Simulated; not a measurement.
# Ba on the Li site in BaLiF₃: how the atoms around it move

Ba on the Li site in BaLiF₃, a crystal with space group Pm3̄m: neutral, in a supercell of 80 atoms whose total spin moment was set to 1 μB. The atoms were relaxed with PBEsol.

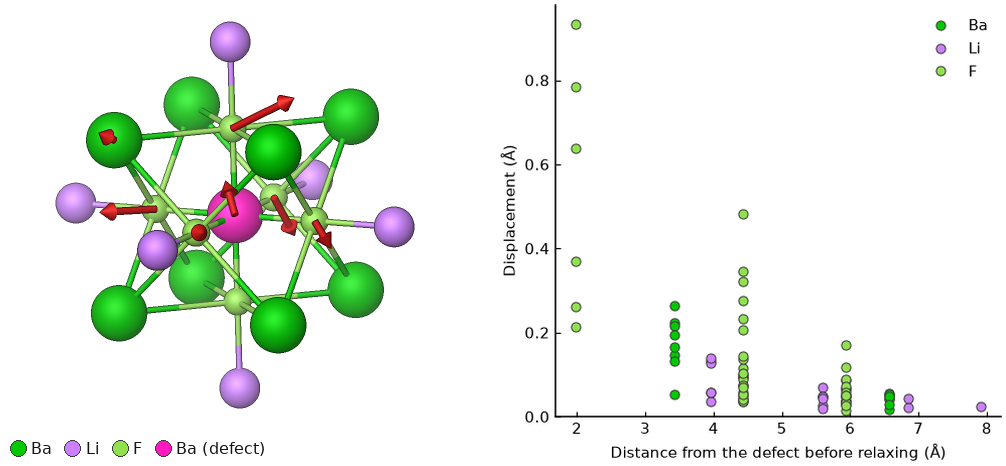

Left: the surroundings of the defect before relaxing, with arrows 2 times as long as the displacements. Right: how far each other atom moves.

The nearest neighbours of the Ba atom are six F. Their distance from it grows from 1.98 to 2.39 Å on average. They don't all do so alike: afterwards they lie between 2.31 and 2.47 Å away. Most of their motion is sideways. Ba itself leaves the site's centre by 0.46 Å. The largest displacement of another atom is 0.93 Å; beyond 5.6 Å, half the shortest distance between a defect and its periodic image, no atom moves by more than 0.18 Å.

Cost of the run (relaxation of atoms, PBEsol, spin-polarised, Ba17Li15F48, 80 atoms, k-mesh 1×1×1, cutoff 420 eV): 11 min of wall time on 4 threads of Arm Neoverse V2, shared host.
